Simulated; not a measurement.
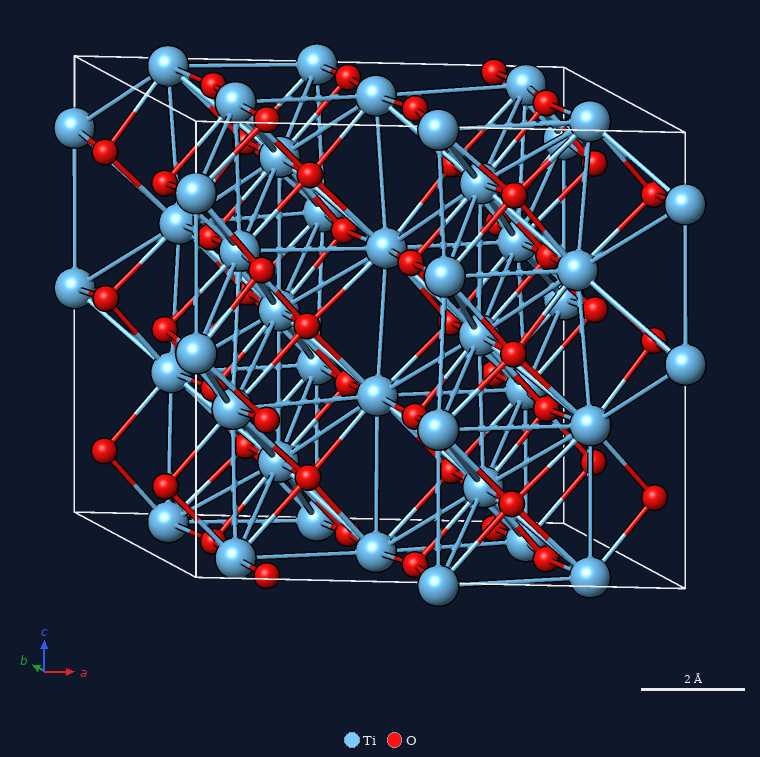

*The structure as given in the input (ball-and-stick view of the cell of the calculation, seen slightly off an axis). An atom can appear more than once, as a periodic image.*

**Single-point calculation, with input and output: Ti₁₃O₁₈ (part 1 of 4)**

System: Ti₁₃O₁₈ (defect cell, 62 atoms in the cell).
Method: DFT PBE, scalar-relativistic, plane waves, PAW, spin-polarised.

The structure derives from a Materials Project entry.

**Input file**
```yaml
crystal:
  lattice:
    - [8.760714, -4.07158, 0.0]
    - [0.0, 8.14316, 0.0]
    - [0.0, 0.0, 9.042521]
  atoms:
    - { symbol: Ti, position: [0.0006521418, -0.0003669823, 0.491111526] }
    - { symbol: Ti, position: [0.000376662, 0.0013343293, 0.842069303] }
    - { symbol: Ti, position: [0.3343543711, 0.6675270634, 0.166102557] }
    - { symbol: Ti, position: [0.3362046653, 0.6713790127, 0.4977631657] }
    - { symbol: Ti, position: [0.3362395021, 0.6656715434, 0.8349294569] }
    - { symbol: Ti, position: [0.6706764815, 0.3356073313, 0.1664127715] }
    - { symbol: Ti, position: [0.6623958074, 0.3365981929, 0.4991986355] }
    - { symbol: Ti, position: [0.6624362511, 0.3267824252, 0.8332374252] }
    - { symbol: Ti, position: [0.1520452956, 0.8419849191, 0.0044245505], spin: -0.15 }
    - { symbol: Ti, position: [0.1594275158, 0.8452137582, 0.3322163332] }
    - { symbol: Ti, position: [0.1734856975, 0.8348677533, 0.6603403088] }
    - { symbol: Ti, position: [0.4925153628, 0.5021233053, -0.0038254875], spin: -0.1 }
    - { symbol: Ti, position: [0.4948272715, 0.5004475045, 0.3390793992] }
    - { symbol: Ti, position: [0.5126809841, 0.4985341623, 0.6631450481] }
    - { symbol: Ti, position: [0.8446153791, 0.1572457414, -0.0017405816] }
    - { symbol: Ti, position: [0.8453698093, 0.1571343223, 0.3313991077], spin: -0.19 }
    - { symbol: Ti, position: [0.8204049643, 0.1629456593, 0.6705201807] }
    - { symbol: Ti, position: [0.1590578779, 0.3144312684, 0.0007445163] }
    - { symbol: Ti, position: [0.1518508285, 0.310616318, 0.3285025456], spin: -0.14 }
    - { symbol: Ti, position: [0.173711945, 0.3395409473, 0.6715947581] }
    - { symbol: Ti, position: [0.4937730791, -0.0068207154, -0.0053925508] }
    - { symbol: Ti, position: [0.4933356185, -0.0082592036, 0.3368949213], spin: -0.1 }
    - { symbol: Ti, position: [0.5123732434, 0.0145640401, 0.6698266621] }
    - { symbol: Ti, position: [0.8456118146, 0.6886927989, 0.0017500968], spin: -0.19 }
    - { symbol: Ti, position: [0.8442265149, 0.6876517042, 0.3348563407] }
    - { symbol: Ti, position: [0.8211298196, 0.6587397764, 0.6623368343] }
    - { symbol: O, position: [0.1825122697, 0.5919193836, -0.0013485262] }
    - { symbol: O, position: [0.1827854051, 0.5909509346, 0.334149231] }
    - { symbol: O, position: [0.1751191114, 0.5878974902, 0.666303802] }
    - { symbol: O, position: [0.5117015872, 0.2568384106, 0.0036899288] }
    - { symbol: O, position: [0.5112163263, 0.254918412, 0.3293466117] }
    - { symbol: O, position: [0.5016309084, 0.2510568614, 0.6662251956] }
    - { symbol: O, position: [0.8373410938, 0.9182296674, -0.0028819048], spin: 0.2 }
    - { symbol: O, position: [0.8375783963, 0.9197089684, 0.3360921192], spin: 0.2 }
    - { symbol: O, position: [0.8464366825, 0.9236464335, 0.6664588846] }
    - { symbol: O, position: [-0.000814809, 0.7515034452, 0.1694029675], spin: 0.2 }
    - { symbol: O, position: [1.87319e-05, 0.7414068795, 0.5053379859] }
    - { symbol: O, position: [-0.0006455114, 0.7453343239, 0.8256559746] }
    - { symbol: O, position: [0.3312191125, 0.4105734626, 0.1682720417] }
    - { symbol: O, position: [0.3292472537, 0.4118494607, 0.5004278721] }
    - { symbol: O, position: [0.3345378551, 0.4091498735, 0.8322196177] }
    - { symbol: O, position: [0.6660958428, 0.083323055, 0.1658671656] }
    - { symbol: O, position: [0.6694816422, 0.081777473, 0.4943312382] }
    - { symbol: O, position: [0.6685301288, 0.072038319, 0.8437101115] }
    - { symbol: O, position: [0.1653340352, 0.0823380633, -0.0039980721], spin: 0.2 }
    - { symbol: O, position: [0.1649873699, 0.083514253, 0.3368697303], spin: 0.2 }
    - { symbol: O, position: [0.1533531596, 0.0770824587, 0.6664538822] }
    - { symbol: O, position: [0.4966874833, 0.7491489178, 0.0013486615] }
    - { symbol: O, position: [0.4960356767, 0.74744185, 0.3313504777] }
    - { symbol: O, position: [0.4877148525, 0.7440415125, 0.6663633333] }
    - { symbol: O, position: [0.8176516832, 0.409971485, 0.0015648105] }
    - { symbol: O, position: [0.8174919926, 0.4078647745, 0.3314623768] }
    - { symbol: O, position: [0.8234882186, 0.412142051, 0.6663154713] }
    - { symbol: O, position: [-0.0007143559, 0.2484586303, 0.1637218582], spin: 0.2 }
    - { symbol: O, position: [-0.0006949791, 0.2542213717, 0.5071963866] }
    - { symbol: O, position: [0.00013908, 0.2587873536, 0.8271436768] }
    - { symbol: O, position: [0.3309034176, 0.9212531908, 0.1651559229] }
    - { symbol: O, position: [0.3348665827, 0.9264322321, 0.500322432] }
    - { symbol: O, position: [0.3290442385, 0.9178882303, 0.8321942747] }
    - { symbol: O, position: [0.6661235082, 0.5832988727, 0.1671041074] }
    - { symbol: O, position: [0.6686386442, 0.5980338773, 0.4901602012] }
    - { symbol: O, position: [0.6697972652, 0.5884875574, 0.8388125837] }
magnetization:
  spin_polarized: true
basis:
  ecutwfc: 420
  fft_grid_basis: typed
kpoints:
  mp_grid: { grid: [2, 2, 1] }
hamiltonian:
  xc: pbe
  pseudopotentials: { kind: paw }
scf:
  occupations: { method: gaussian, width: 0.05 }
output:
  forces: true
  stress: false
  eigenvalues: true
  bader: true
  write_density: true
  volumetric_format: npy
  populations: true
```

Machine: 8 threads of Arm Neoverse V2, 24 GiB of memory available, shared host.

Command:
```bash
dft run input.yaml --threads 8 --pin off --max-ram 16384MiB --backend cpu --events-out ev --progress --plain --runs-dir out
```

**The program's output**
```
Engine: dft, aarch64-unknown-linux-gnu
Pseudopotentials: kind: paw
Pseudopotential: Ti, paw, valence charge 12, recommended cutoff 420 eV (normal), Ti.paw
Pseudopotential: O, paw, valence charge 6, recommended cutoff 420 eV (normal), O.paw
Functional definition: PBE
  parameter kappa = 0.804
  parameter beta = 0.06672455060314922
  exchange = pbe_x(kappa = kappa, mu = beta*pi^2/3)
  correlation = pbe_c(beta = beta)
Crystal: 62 atoms, lattice volume = 645.093 Å³
Basis set: ecut = 420 eV, 12583 PW (Γ), exchange–correlation on 144×120×128 points (8 copies of the dense FFT grid, shifted against one another)
Bands: 328, of which v1, the nominal top of the filled ones, is band 264 counted from 1 (263 counted from 0)
Symmetry: 1 space group operations
Space group: P1 (ITA 1), of the structure as read, at distance tolerance 8.6e-5 Å
Magnetic group: BNS 1.1 (UNI 1), of the structure as read, at distance tolerance 8.6e-5 Å
k-points: 4
Non-local potential: Ti, projectors of the file, l = 0: 3, l = 1: 2, l = 2: 3, l = 3: 1
Non-local potential: O, projectors of the file, l = 0: 2, l = 1: 2, l = 2: 1
PAW form: soft (Blöchl's): semilocal exchange-correlation on the pseudo side does not see the compensation charge
PAW one-centre angular grid: Ti, 590 points (default); XC on 64 Gauss nodes
PAW one-centre angular grid: O, 110 points (default); XC on 64 Gauss nodes
Initial density: superposition of atomic densities (chi_scale 0.1, normalization cell, long waves kept (reshape's long-wave potential 0.27 eV rms))
Starting moments: Σ|m| = 2.07 μB on 12 of 62 sites
Initial wavefunctions: pseudopotential atomic-orbital guess
Functional: x = pbe(κ = 0.804, μ = 0.2195149727645171), c = pbe(β = 0.06672455060314922)
```
